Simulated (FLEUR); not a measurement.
**A series of single points on VAu**

System: VAu (2 atoms in the cell).
Method: Kohn-Sham DFT of a periodic cell, PBEsol, all-electron, spin-polarised (FLEUR MaX-R8.1 (patched build s14)).

The 5 runs differ only in the geometry, by an even scaling of the cell at fixed fractional positions. The structure derives from a Materials Project entry.

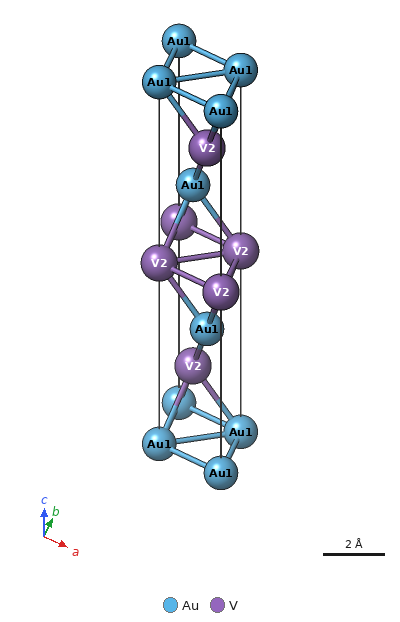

Figure 1. The structure of run 3 (ball-and-stick view of the cell 3 times as large as that of the calculation, set on its symmetry axes, seen at an oblique angle; atoms are numbered from 1 in the order of the input).

### Input of run 3
```
<?xml version="1.0" encoding="UTF-8" standalone="no"?>
<fleurInput fleurInputVersion="0.39">
   <comment>
      VAu                                                                                                 
   </comment>
   <calculationSetup>
      <cutoffs Kmax="4.0" Gmax="20.0" GmaxXC="20.0" numbands="0"/>
      <scfLoop itmax="60" minDistance="0.00001" maxIterBroyd="15" imix="Anderson" alpha="0.05" precondParam="0.0" spinf="2.0"/>
      <coreElectrons ctail="T" frcor="F" kcrel="0" coretail_lmax="0"/>
      <xcFunctional name="PBEs" relativisticCorrections="F"/>
      <magnetism jspins="2"/>
      <soc l_soc="F" theta="0.0" phi="0.0" spav="F"/>
      <expertModes spex="0" secvar="F"/>
      <geometryOptimization l_f="F" forcealpha="1.0" forcemix="BFGS" epsdisp="0.00001" epsforce="0.00001"/>
      <ldaU l_linMix="F" mixParam="0.05" spinf="1.0"/>
   </calculationSetup>
   <cell>
      <bzIntegration valenceElectrons="32.0" mode="gauss" fermiSmearingEnergy="0.00183747">
         <kPointListSelection listName="default-1"/>
         <!-- k-points included here -->
         <xi:include xmlns:xi="http://www.w3.org/2001/XInclude" href="kpts.xml"> </xi:include>
      </bzIntegration>
      <!-- symmetry operations included here -->
      <xi:include xmlns:xi="http://www.w3.org/2001/XInclude" href="sym.xml"> </xi:include>
      <bulkLattice scale="1.0000000000">
         <bravaisMatrix>
            <row-1>    2.6652716457196370     1.5387953020489360     8.7136930677129012</row-1>
            <row-2>   -2.6652716457196370     1.5387953020489360     8.7136930677129012</row-2>
            <row-3>    0.0000000000000000    -3.0775906042868448     8.7136930677129012</row-3>
         </bravaisMatrix>
      </bulkLattice>
   </cell>
   <atomSpecies>
      <species name="Gold (Au)" element="Au" atomicNumber="79">
         <mtSphere radius="2.39" gridPoints="817" logIncrement="0.016"/>
         <atomicCutoffs lmax="7" lnonsphr="5"/>
         <electronConfig flipSpins="F">
            <coreConfig>(1s1/2) (2s1/2) (2p1/2) (2p3/2) (3s1/2) (3p1/2) (3p3/2) (4s1/2) (3d3/2) (3d5/2) (4p1/2) (4p3/2) (4d3/2) (4d5/2) (4f5/2) (4f7/2)</coreConfig>
            <valenceConfig>(5s1/2) (5p1/2) (5p3/2) (6s1/2) (5d3/2) (5d5/2)</valenceConfig>
            <stateOccupation state="(6s1/2)" spinUp="0.500000" spinDown="0.500000"/>
         </electronConfig>
         <energyParameters s="6" p="6" d="5" f="5"/>
         <lo type="SCLO" l="0" n="5" eDeriv="0"/>
         <lo type="SCLO" l="1" n="5" eDeriv="0"/>
         <lo type="SCLO" l="1" n="5" eDeriv="1"/>
         <lo type="SCLO" l="2" n="5" eDeriv="2"/>
         <lo type="SCLO" l="3" n="5" eDeriv="2"/>
      </species>
      <species name="Vanadium (2.001" element="V" atomicNumber="23">
         <mtSphere radius="2.39" gridPoints="817" logIncrement="0.015"/>
         <atomicCutoffs lmax="7" lnonsphr="5"/>
         <electronConfig flipSpins="F">
            <coreConfig>(1s1/2) (2s1/2) (2p1/2) (2p3/2)</coreConfig>
            <valenceConfig>(3s1/2) (3p1/2) (3p3/2) (4s1/2) (3d3/2) (3d5/2)</valenceConfig>
            <stateOccupation state="(3d3/2)" spinUp="0.7005" spinDown="0.4995"/>
            <stateOccupation state="(3d5/2)" spinUp="1.8" spinDown="0.0"/>
         </electronConfig>
         <energyParameters s="4" p="4" d="3" f="4"/>
         <lo type="SCLO" l="0" n="3" eDeriv="0"/>
         <lo type="SCLO" l="1" n="3" eDeriv="0"/>
         <lo type="SCLO" l="1" n="3" eDeriv="1"/>
         <lo type="SCLO" l="2" n="3" eDeriv="2"/>
         <lo type="SCLO" l="3" n="4" eDeriv="2"/>
      </species>
   </atomSpecies>
   <atomGroups>
      <atomGroup species="Gold (Au)">
         <relPos label="                   1">.0000000000 .0000000000 .0000000000</relPos>
         <force calculate="T" relaxXYZ="TTT"/>
      </atomGroup>
      <atomGroup species="Vanadium (2.001">
         <relPos label="                   2">1.000/2.000 1.000/2.000 1.000/2.000</relPos>
         <force calculate="T" relaxXYZ="TTT"/>
      </atomGroup>
   </atomGroups>
   <output dos="F" band="F" slice="F">
      <checks vchk="F" cdinf="F"/>
      <bandDOS minEnergy="-.5*Htr" maxEnergy="0.5*Htr" sigma="0.015" storeEVData="T"/>
      <vacuumDOS vacdos="F" integ="F" star="F" nstars="0" locx1="0.0" locy1="0.0" locx2="0.0" locy2="0.0" nstm="0" tworkf="0.0"/>
      <unfoldingBand unfoldBand="F" supercellX="1" supercellY="1" supercellZ="1"/>
      <plotting iplot="0" polar="F">
         <plot TwoD="T" vec1="  1.0  0.0  0.0" vec2="  0.0  1.0  0.0" vec3="  0.0  0.0  1.0" zero="  0.0  0.0  0.0" file="plot"/>
      </plotting>
      <chargeDensitySlicing numkpt="0" minEigenval="0.0" maxEigenval="0.0" nnne="0" pallst="F"/>
      <specialOutput eonly="F"/>
      <magneticCircularDichroism mcd="F" energyLo="-10.0" energyUp="0.0"/>
   </output>
  <!-- We include the file relax.xml here to enable relaxations (see documentation) -->
  <xi:include xmlns:xi="http://www.w3.org/2001/XInclude" href="relax.xml"> <xi:fallback/> </xi:include>
</fleurInput>
```

Command:
```bash
inpgen -f crystal.txt -profile fast; fleur
```

Lattice vectors (Å) and fractional positions of run 3:
```
   1.410401    0.814295    4.611088
  -1.410401    0.814295    4.611088
   0.000000   -1.628591    4.611088
Au  0.000000  0.000000  0.000000
V   0.500000  0.500000  0.500000
```

Run 2 has the same physical settings and fractional positions; its lattice vectors (Å) are:
```
   1.391339    0.803290    4.548768
  -1.391339    0.803290    4.548768
   0.000000   -1.606580    4.548768
```

### Results, with one run withheld

```csv
run,volume per atom (Å³),"free energy per atom, from the lowest run given (meV)"
1,14.934,0.00
2,15.252,?
3,15.887,22.59
4,16.523,69.17
5,16.841,99.78
```

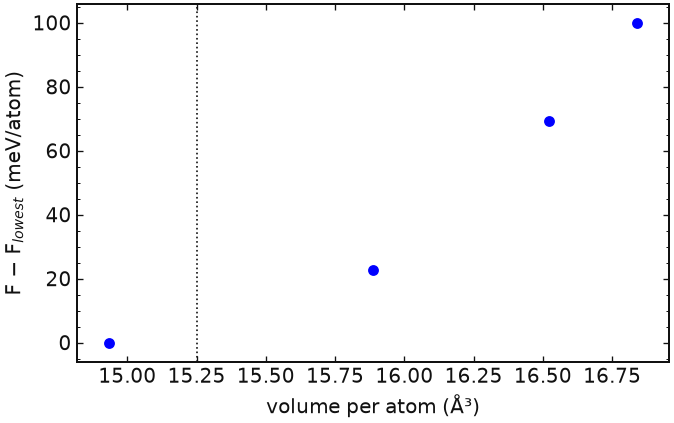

Figure 2. Free energy per atom of the runs given; the dotted line marks run 2.

Estimate the energy of run 2 from the others.

A quadratic polynomial in V^(−2/3) (the Birch–Murnaghan form), fitted to the 4 runs given, misses them by at most 0.12 meV per atom. With x = V^(−2/3) − 0.15737 Å⁻², it reads F = 30.419 − 9611.8 x + 7.3983e+05 x² (meV per atom). At run 2 it gives 0.39 meV per atom, and the run itself gives 0.08. The fit has its minimum at 15.075 Å³ per atom, where V d²F/dV² gives 188 GPa. Cell shape and fractional positions are held, so this is the stiffness under even scaling; the relaxed bulk modulus wasn't computed.

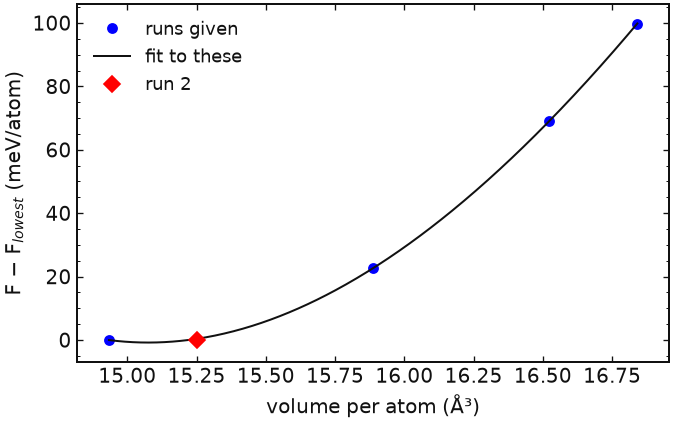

Figure 3. The fit and the withheld run.

### Output (run 2)
```
Welcome to FLEUR        (www.flapw.de)
      MaX-Release 8.1          (www.max-centre.eu)

 ========== k-point set info ==========
 Selected k-point list: default-1
 k-point list type: mesh
 11 x 11 x 11
 Number of k points: 146

 ------------Calculation Setup---------------------------
 Number of OMP-threads    :            1
 Number of basis functions:          300
 Approximate size of matrices (H+S) per k-point:         0.001 GB
 --------------------------------------------------------

 Iteration:     1   Distance:      33.63127175 me/bohr^3

 Iteration:     2   Distance:      17.10801730 me/bohr^3

 Iteration:     3   Distance:      12.48401816 me/bohr^3

 Iteration:     4   Distance:       9.04892382 me/bohr^3

 Iteration:     5   Distance:       6.61067649 me/bohr^3

 Iteration:     6   Distance:       5.01807440 me/bohr^3

 Iteration:     7   Distance:       4.22309565 me/bohr^3

 Iteration:     8   Distance:       3.29607808 me/bohr^3

 Iteration:     9   Distance:       3.92808109 me/bohr^3

 Iteration:    10   Distance:       3.78156253 me/bohr^3

 Iteration:    11   Distance:       3.82077227 me/bohr^3

 Iteration:    12   Distance:       3.80258625 me/bohr^3

 Iteration:    13   Distance:       3.20854558 me/bohr^3

 Iteration:    14   Distance:       0.60068121 me/bohr^3

 Iteration:    15   Distance:       0.53049860 me/bohr^3

 Iteration:    16   Distance:       0.50430895 me/bohr^3

 Iteration:    17   Distance:       0.43413208 me/bohr^3

 Iteration:    18   Distance:       0.17513033 me/bohr^3

 Iteration:    19   Distance:       0.13324046 me/bohr^3

 Iteration:    20   Distance:       0.12980816 me/bohr^3

 Iteration:    21   Distance:       0.06207981 me/bohr^3

 Iteration:    22   Distance:       0.06303153 me/bohr^3

 Iteration:    23   Distance:       0.03006619 me/bohr^3

 Iteration:    24   Distance:       0.01125438 me/bohr^3

 Iteration:    25   Distance:       0.01170042 me/bohr^3

 Iteration:    26   Distance:       0.00203992 me/bohr^3

 Iteration:    27   Distance:       0.00217516 me/bohr^3

 Iteration:    28   Distance:       0.00099973 me/bohr^3

 Iteration:    29   Distance:       0.00040902 me/bohr^3

 Iteration:    30   Distance:       0.00039750 me/bohr^3

 Iteration:    31   Distance:       0.00036168 me/bohr^3

 Iteration:    32   Distance:       0.00019621 me/bohr^3

 Iteration:    33   Distance:       0.00008760 me/bohr^3

 Iteration:    34   Distance:       0.00004699 me/bohr^3

 Iteration:    35   Distance:       0.00002195 me/bohr^3

 Iteration:    36   Distance:       0.00002107 me/bohr^3

 Iteration:    37   Distance:       0.00000657 me/bohr^3

 ********************************************************************
 Run finished successfully
 Stop message:
   all done
 ********************************************************************
```

Notes: Spin–orbit coupling is left out, which matters for Au.

Cost: 5 timed runs behind this (PBEsol equation of state; inputs of 2 atoms) took 4.2 to 7.5 min of wall time each (median 6 min), on one thread of AMD EPYC 7B13 (Zen 3). The hosts were shared, so the times are rough.
